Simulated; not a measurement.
**Single-point calculation of CH$_{2}$NSi**

- system: CH$_{2}$NSi, multiplicity 2
- method: UHF-CCSD(T), frozen core/def2-TZVPP

The geometry comes from this level: PBE0-D4/def2-TZVP.

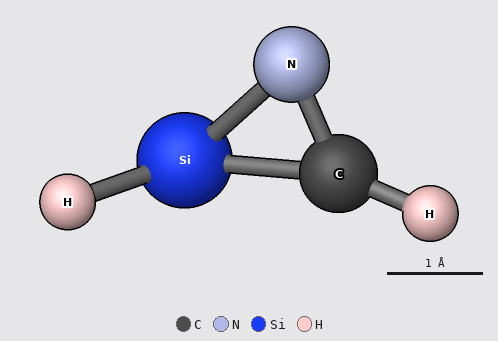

Figure 1. The structure as given in the input (ball-and-stick view, seen at a tilt). Bond lengths as drawn: C–H 1.09 Å, C–N 1.27 Å, C–Si 1.79 Å, H–Si 1.50 Å and N–Si 1.81 Å.

Summary:

```tsv
quantity	value
outcome	converged
total energy	−10417.6884 eV
mean-field energy	−10404.3969 eV
CCSD correlation	−12.6123 eV
(T) correction	−0.6793 eV
T1 diagnostic	0.021
⟨S²⟩	0.768
SCF solution under orbital rotations	stable
hardware	2 threads of Arm Neoverse V2, 95 GiB of memory available, shared host
wall time	28 s (CPU time 55 s)
peak memory	1.4 GiB
```

The input:
```yaml
crystal:
  periodic: [false, false, false]
  atoms:
    - {symbol: C, position_ang: [-0.533989, -0.581608, -0.175421]}
    - {symbol: N, position_ang: [-0.080146, -0.471259, 1.009727]}
    - {symbol: Si, position_ang: [1.012316, 0.315292, -0.194977]}
    - {symbol: H, position_ang: [-1.437855, -1.075422, -0.535568]}
    - {symbol: H, position_ang: [1.039674, 1.812997, -0.103760]}
basis:
  gaussian: {orbitals: def2-TZVPP}
magnetization: {spin_polarized: true, initial_magnetization: 1}
correlation: {method: ccsd_t}
scf: {omitted_lower_state_checks: [cluster_reference]}
```

Launch command:
```bash
dft run in.yaml --threads 2 --pin off --events-out ev --progress --plain --max-ram 4352MiB
```

Log:
```
Functional definition: HF
  name "HF"
  cite "Fock, Z. Phys. 61, 126 (1930) doi:10.1007/BF01340294"
  parent pbe
  exchange = exact_x
  correlation = 0
these checks for a lower state are left out or cut short: cluster_reference
785 factors; integrals over basis functions are off by at most 1.3e-3 eV
mean field evaluation 1: about -10401.0655 eV, gradient 2.4e1 eV
mean field evaluation 2: about -10401.0727 eV, gradient 2.4e1 eV
mean field evaluation 4: about -10404.2448 eV, gradient 3.1e0 eV
mean field evaluation 8: about -10404.3922 eV, gradient 2.8e-1 eV
mean field evaluation 16: about -10404.0959 eV, gradient 1.9e0 eV
mean field -10404.39690913 eV, -382.3545340572 hartree, gradient 2.1e-6 eV, S^2 0.767895; 3 other end points of the search recorded, 0 dependent functions left out
7 core orbitals not correlated: weight in the atoms' cores, before any rotation towards them, 1.000 or more for the frozen orbitals, at most 0.000 for the correlated occupied ones
reference -10404.39690913 eV, -382.3545340572 hartree; 8, 7 occupied and 117, 118 virtual orbitals, 785 factors
second order -12.10085215 eV of doubles, -0.00000000 eV of singles
cycle   1  -12.10017616 eV  change    6.8e-4 eV  update   9.6e-2
cycle   2  -12.51076029 eV  change   -4.1e-1 eV  update   3.3e-2
cycle   3  -12.61425963 eV  change   -1.0e-1 eV  update   2.0e-2
cycle   4  -12.60988584 eV  change    4.4e-3 eV  update   7.2e-3
cycle   5  -12.61058501 eV  change   -7.0e-4 eV  update   4.9e-3
cycle   6  -12.61136181 eV  change   -7.8e-4 eV  update   2.5e-3
cycle   7  -12.61146726 eV  change   -1.1e-4 eV  update   1.7e-3
cycle   8  -12.61216512 eV  change   -7.0e-4 eV  update   1.0e-3
cycle   9  -12.61224879 eV  change   -8.4e-5 eV  update   6.0e-4
cycle  10  -12.61205839 eV  change    1.9e-4 eV  update   2.5e-4
cycle  11  -12.61225358 eV  change   -2.0e-4 eV  update   1.4e-4
cycle  12  -12.61220011 eV  change    5.3e-5 eV  update   5.7e-5
cycle  13  -12.61225938 eV  change   -5.9e-5 eV  update   2.7e-5
cycle  14  -12.61225081 eV  change    8.6e-6 eV  update   1.3e-5
```

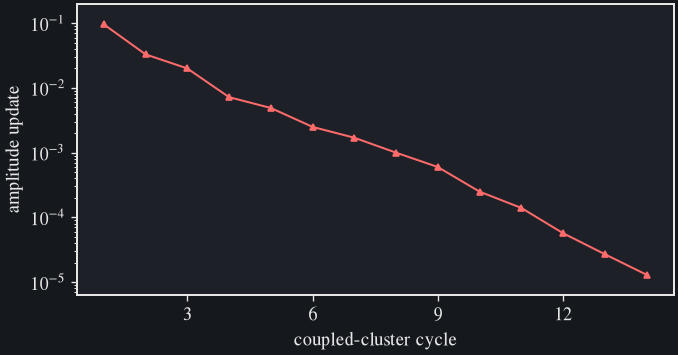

Figure 2. Convergence of the coupled-cluster equations: amplitude update against the coupled-cluster cycle. The residual falls at every step.

```
perturbative correction -0.67927138 eV, -0.0249627629 hartree
Total energy: -10417.68843132 eV, -382.8429884883 hartree
Checks for a lower state left out: cluster_reference
```
